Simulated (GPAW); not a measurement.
# Absorption coefficient of BAs

BAs, cubic, space group F4̄3m (No. 216); a = 4.738 Å. GPAW computed the response with LDA, with local fields in the random-phase approximation (RPA), on a mesh of 18 × 18 × 18 k-points, with Lorentzian lines of 0.20 eV full width, widened afterwards by a Gaussian of 0.38 eV to dampen the ripples of the k-mesh. The curve follows from the dielectric function.

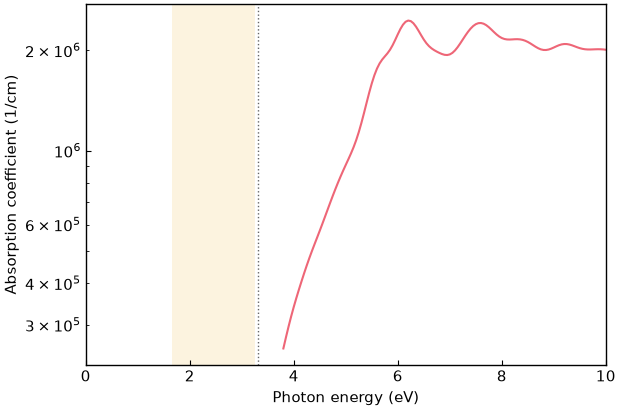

The dotted line marks the smallest vertical gap on the mesh, 3.30 eV. The absorption curve is drawn from 3.8 eV on, since nearer the gap the width of the lines shapes it. At 4.5 eV the coefficient is 580000 per cm, so the intensity falls to 1/e within 17.4 nm. Visible light is shaded.

Small bumps, above all near the onset, can be left over from the k-mesh. The attraction between electron and hole is left out; it would move strength to lower energies. The smallest gap of all, 1.11 eV on the mesh, is indirect; the weak absorption that sets in there needs phonons and is missing here. LDA as a rule gives too small gaps, so direct absorption probably starts at a higher energy in the real crystal.

Measured cost of this study's runs, whether or not they are used above (GPAW, LDA, BAs, 2 atoms, cutoff 450 eV), all on 1 thread of Intel Xeon at 2.60GHz (Ice Lake), shared host:

| run | k-mesh | local-field cutoff | wall time |
| --- | --- | --- | --- |
| SCF | 8×8×8 | – | 3.9 s |
| states at fixed density | 18×18×18 | – | 43 s |
| dielectric function | 18×18×18 | 60 eV | 7.5 s |

Each time is that of one step. Some steps read the files of earlier runs, which need not all be listed here.
